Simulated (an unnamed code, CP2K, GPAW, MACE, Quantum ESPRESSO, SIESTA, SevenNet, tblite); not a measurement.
# tblite on liquid K2CO3 at 1100 K (108 atoms): settings against a plane-wave reference

Wanted: tblite inputs and outputs for liquid K2CO3 at 1100 K (108 atoms), checked against a plane-wave reference.

Main program and level: tblite 0.8.0; the method is named at each step.

**1. The structure**

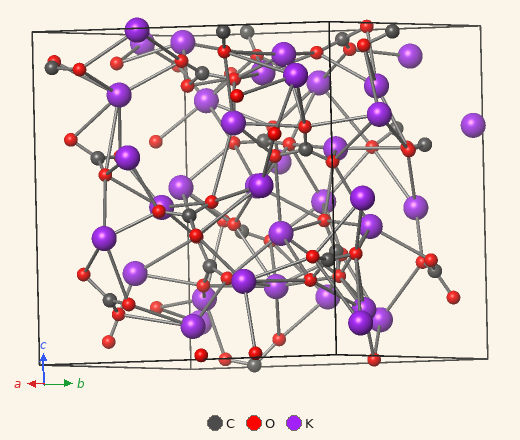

The starting structure, seen slightly off an axis (carbon dark grey, oxygen red, potassium purple). Bonds to atoms that aren't drawn are left out. Some periodic images of atoms are drawn too.

The cell holds 108 atoms: 18 C, 54 O and 36 K. Cell: a = 12.892 Å, b = 12.892 Å, c = 12.892 Å, α = 90.0°, β = 90.0°, γ = 90.0°. 36 K+, 18 CO3 2- placed at random, at 1.93 g/cm³; overlaps pushed apart, then 10 ps at 1500 K with harmonic planar carbonate ions with charges +1 on C and -1 on O; Joung-Cheatham ions (J. Phys. Chem. B 112, 9020 (2008)); charges of ions scaled by 0.8. Snapshot after 20 ps at 1100 K and fixed volume. The starting density is a measured one. Then every atom was moved at random, 0.03 Å r.m.s. a Cartesian component.

The yardstick, on the same geometry:

| Item | Value |
| --- | --- |
| method | Kohn-Sham DFT, PBE, PAW, plane waves (unnamed code); cutoff 420 eV, Γ point, fermi-dirac smearing of 0.05 eV; PAW set soft_2 |
| r.m.s. force component | 2.956 eV/Å |
| longest force | 14.58 eV/Å |
| pressure | 6.808 GPa |
| gap (highest filled to lowest empty level) | 0.9416 eV |
| SCF cycles | 11 |
| time | 43 s on 4 threads of Arm Neoverse V1, shared host |
| CPU time | 2.8 min |

**2. GFN1-xTB**

Method: GFN1-xTB tight binding, diagonalisation.

Contents of run.py:

```python
import numpy as np
from ase.io import read
from tblite.ase import TBLite

atoms = read("structure.xyz")
atoms.calc = TBLite(method="GFN1-xTB", electronic_temperature=580, accuracy=1.0, max_iterations=250, mixer_damping=0.4, verbosity=1)
energy = atoms.get_potential_energy()
forces = atoms.get_forces()
print(f"energy {energy:.6f} eV")
print("forces (eV/A)")
for i, (a, f) in enumerate(zip(atoms, forces)):
    print(f"{i:4d} {a.symbol:2s} {f[0]:10.5f} {f[1]:10.5f} {f[2]:10.5f}")
stress = -atoms.get_stress(voigt=False) * 160.21766
print("stress (GPa, compression positive)")
for row in stress:
    print(" ".join(f"{x:10.4f}" for x in row))
print("charges (e)")
print(np.array2string(atoms.get_charges(), precision=4, suppress_small=True, max_line_width=110, threshold=100000))
```

Contents of structure.xyz:

```xyz
108
Lattice="12.89176 0.00000 0.00000 0.00000 12.89176 0.00000 0.00000 0.00000 12.89176" Properties=species:S:1:pos:R:3 pbc="T T T"
C 3.22010 5.00948 8.64328
O 2.06926 4.85065 9.19647
O 4.05136 4.13619 8.57998
O 3.55013 6.29750 8.47801
C 11.73833 7.70347 12.67956
O 11.71745 8.78445 0.19699
O 10.85486 7.28410 11.93725
O 12.79662 6.97779 0.15921
C 10.86904 2.08473 2.47006
O 11.41630 3.17769 2.26573
O 9.85820 1.93660 1.94163
O 11.19263 1.13486 3.49006
C 10.16025 1.33249 8.00256
O 8.95139 1.69217 8.06625
O 10.63196 0.42388 8.73365
O 10.98107 2.06436 7.31478
C 12.78966 0.76861 11.48037
O 0.03391 2.03316 11.37324
O 11.76657 0.35311 11.73705
O 0.97900 0.22457 11.73808
C 3.85012 12.32865 8.26181
O 3.30171 11.27436 8.19542
O 5.24269 12.34090 8.01919
O 3.31550 0.38353 8.75570
C 3.23957 12.33187 3.38293
O 2.81105 0.00155 2.34179
O 2.50951 11.43035 3.76478
O 4.33137 12.72907 3.77277
C 8.20161 4.94657 11.20023
O 7.76032 6.10786 10.93840
O 9.39500 4.67249 11.66524
O 7.41985 3.90156 10.75302
C 2.88685 4.22966 12.88622
O 3.00546 3.03820 0.25423
O 2.32761 5.04300 0.97010
O 3.29023 4.83866 11.94409
C 7.22506 12.74686 12.59332
O 7.90458 11.83580 12.07803
O 6.61992 0.44631 11.73924
O 7.12167 0.08380 0.96546
C 2.89742 3.81764 5.17527
O 2.47599 2.81337 5.62777
O 4.11054 4.09919 5.43452
O 2.16105 4.67326 4.79883
C 6.80272 4.38732 3.76298
O 7.34315 5.41351 3.25788
O 7.07049 3.97788 4.91215
O 6.05358 3.70032 3.04980
C 8.91826 10.59844 3.79972
O 8.54775 9.61429 3.04955
O 8.08172 11.38097 4.01978
O 10.26532 10.62126 3.90092
C 7.68774 9.11099 8.13638
O 6.87066 9.84118 7.64365
O 8.58359 9.55421 8.98697
O 7.75001 7.79887 7.91399
[... 48 atom lines left out ...]
K 6.92171 7.56450 4.93870
K 3.53080 2.44956 2.61303
K 9.43819 4.93664 1.38741
K 2.86958 2.38420 10.28453
```

Run with:

```console
$ OMP_NUM_THREADS=1 python run.py > output.txt
```

The program printed:

```text
------------------------------------------------------------
  cycle        total energy    energy error   density error
------------------------------------------------------------
      1     -292.9289510344  -2.9473010E+02   9.5090573E-01
      2      91.24419015140   3.8417314E+02   9.6969712E-01
      3     -221.7030972720  -3.1294729E+02   5.4706261E-01
      4     -253.0323195817  -3.1329222E+01   3.7623249E-01
      5     -305.1138700236  -5.2081550E+01   1.2482081E-01
      6     -302.4573244696   2.6565456E+00   1.0931300E-01
      7     -298.1720006824   4.2853238E+00   1.3027864E-01
      8     -307.8048743230  -9.6328736E+00   3.3541897E-02
      9     -306.9609586024   8.4391572E-01   4.8820599E-02
     10     -308.2651568920  -1.3041983E+00   1.0829312E-02
     11     -308.2472832095   1.7873683E-02   8.3259340E-03
     12     -308.2593421985  -1.2058989E-02   5.8774359E-03
     13     -308.2704703261  -1.1128128E-02   2.6731867E-03
     14     -308.2705061204  -3.5794308E-05   1.5894163E-03
     15     -308.2695529024   9.5321793E-04   1.4740115E-03
     16     -308.2705027485  -9.4984604E-04   7.3915700E-04
     17     -308.2706900450  -1.8729656E-04   3.3859902E-04
     18     -308.2707266634  -3.6618358E-05   7.3300235E-05
     19     -308.2707260166   6.4679426E-07   4.7314716E-05
     20     -308.2707269654  -9.4874849E-07   5.7592391E-06
------------------------------------------------------------
energy -8388.473751 eV
forces (eV/A)
   0 C    -1.61247    4.60965    2.22385
   1 O    -1.47454   -0.92994   -0.63625
   2 O     2.71017   -3.16992   -0.82669
   3 O     0.37556   -0.52036   -0.75099
   4 C     3.19470   -7.18761   -1.34652
   5 O    -0.46269   11.21564    4.39652
   6 O    -2.53307   -2.30160   -2.26454
   7 O    -0.41750   -1.10630   -0.09832
   8 C     4.49309   -1.26550    6.50792
   9 O     4.54880    2.59334    0.69590
  10 O    -9.82285   -3.38198   -5.10835
  11 O     0.77792    2.27796   -2.10881
  12 C     0.89939    1.83896    0.29066
  13 O    -1.61020   -0.31388   -0.40767
  14 O     0.32955   -1.83474    0.55837
  15 O     0.52527   -0.03906   -0.62960
  16 C     7.50756    6.43816    0.71233
  17 O    -0.10999    4.36831   -2.15667
  18 O   -12.16487   -6.52471    1.83068
  19 O     4.78972   -4.61316   -0.12107
  20 C     7.34700    0.12130   -0.48772
  21 O    -2.95132   -6.52219   -1.41867
  22 O    -2.27595    0.57761    0.13492
  23 O    -2.17572    5.89237    2.13673
[...]
100 K     0.11750    0.10356   -0.11782
 101 K    -0.55703   -0.28910   -0.10302
 102 K    -1.27608    0.72646    0.01012
 103 K     0.86642    0.35923   -1.23419
 104 K     5.03304    5.85370   -7.63319
 105 K    -0.08489   -0.15012    0.38942
 106 K    -0.83417   -0.02723    0.22219
 107 K    -0.30023    0.83287   -0.74018
stress (GPa, compression positive)
    6.4169     1.3703    -1.2570
    1.3703     7.2408    -2.7789
   -1.2570    -2.7789     2.6975
charges (e)
[ 0.7736 -0.6704 -0.6049 -0.693   0.7916 -0.6359 -0.6388 -0.7077  0.7632 -0.6546 -0.5906 -0.7417  0.7523
 -0.6501 -0.6604 -0.6758  0.7957 -0.6977 -0.6116 -0.6922  0.7721 -0.6325 -0.7336 -0.6328  0.7912 -0.6972
 -0.6749 -0.6564  0.7362 -0.6356 -0.6544 -0.6922  0.77   -0.6501 -0.7295 -0.6156  0.7817 -0.6726 -0.6477
 -0.6833  0.7965 -0.6537 -0.6994 -0.664   0.7846 -0.6857 -0.6497 -0.6553  0.767  -0.6892 -0.602  -0.711
  0.7567 -0.6167 -0.6886 -0.6896  0.78   -0.6638 -0.7048 -0.6512  0.7488 -0.6738 -0.6429 -0.6884  0.7779
 -0.6759 -0.6707 -0.6773  0.8053 -0.6611 -0.6987 -0.6639  0.5998  0.6069  0.6174  0.61    0.6278  0.6233
  0.6118  0.6041  0.6277  0.6193  0.6175  0.5837  0.6193  0.6282  0.649   0.6057  0.6158  0.6081  0.5855
  0.6216  0.5914  0.5956  0.6103  0.6156  0.597   0.6141  0.6104  0.6072  0.623   0.6227  0.6127  0.6242
  0.6167  0.6086  0.6275  0.6076]
```

Banners, paths, timers and routine set-up lines are dropped from the logs unmarked, and long logs keep their key lines alone; longer cuts are marked.

Compared with the plane-wave run:

```yaml
r_m_s_force_component: 3.068 eV/Å
r_m_s_difference_of_force_components: 1210 meV/Å
longest_difference_of_force_vectors: 11040 meV/Å
force_difference_over_r_m_s_force: 40.93 %
slope_of_forces_against_the_reference_s: 0.9546
correlation_of_force_components: 0.92
pressure: 5.452 GPa
pressure_difference: -1.356 GPa
```

Length of the force difference by element (eV/Å):

```
element  atoms  mean  most
      C     18  0.57   1.3
      K     36   1.7    11
      O     54  0.73   1.4
```

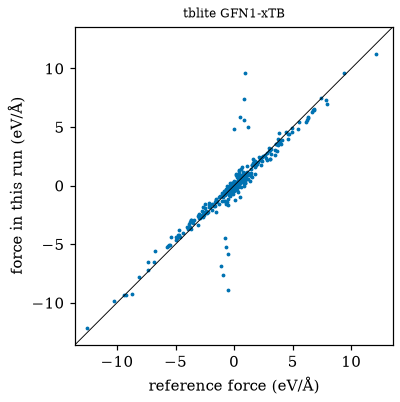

Force components against those of the reference; the line marks equality.

The surroundings of O70, which bears the longest force, nearest first, numbered as they follow in the input and with coordinates relative to it.

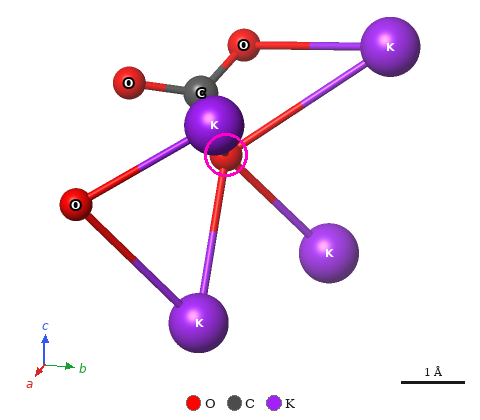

The atoms of the table, within 3.6 Å (arrows a, b, c point along x, y, z); some may hide others; the central atom is ringed.

```
atom      x      y      z  distance (Å)  bonds  Mulliken charge (e)     Fx     Fy  Fz (eV/Å)
 O70   0.00   0.00   0.00          0.00      5                -0.66   5.80   9.63      -9.32
 C69  -0.61  -0.58   0.79          1.16      3                 0.81  -3.69  -1.17       3.01
 O72  -0.17  -1.67   0.99          1.95      4                -0.66   1.40  -9.27       3.97
 O71  -1.64  -0.12   1.32          2.11      4                -0.70  -3.52   1.63       2.37
K103  -0.94   1.55  -1.81          2.56      4                 0.61  -1.28   0.73       0.01
 K84   1.89   0.06  -2.24          2.93      5                 0.58  -0.03  -1.29      -0.08
 K83   2.68   0.37   1.42          3.05      6                 0.62   0.25  -0.20       0.20
 K86  -0.77   2.48   1.86          3.19      4                 0.63   0.01   0.26      -0.42
 O44   3.09  -1.77  -0.03          3.56      5                -0.66  -5.08   6.42      -4.26
```

Atoms are counted from 1 here, from 0 in the log.

Forces lie 41 % from the reference's.

**3. Outcome**

```
force difference from the reference : tblite GFN1-xTB, 41 %
```

What this shows: Tight binding differs by 41 % (tblite GFN1-xTB); it is another model, with fitted parameters of its own, and the xTB methods hold dispersion. Periodic xTB results under one method name differ between programs and library versions. The frame stands for 1100 K, but pressures are static and levels are smeared at 580 K. The network of bonds at the start is that of the classical potential that made the cell, and needn't be the one that DFT or experiment would give. The reference's stress is far from hydrostatic: its diagonal is 7.4, 9.5, 3.6 GPa, compression counted positive. The electronic-structure runs sample only Γ, in a cell whose shortest periodic width is 13 Å.

[Also dropped from logs without a mark: logging warnings of Python, and SIESTA's first energy breakdown and zero terms.]

[Logs are printed without paths, hosts, clocks, repeated set-up lines and the standing remarks that a program may print on its own settings, such as how far it seeks lower states.]

[Hosts, paths, dates, database ids (printed as entryN), source tags and the programs' standing remarks are cut or masked in the printed files.]

[This study's Quantum ESPRESSO runs used version 7.5.]
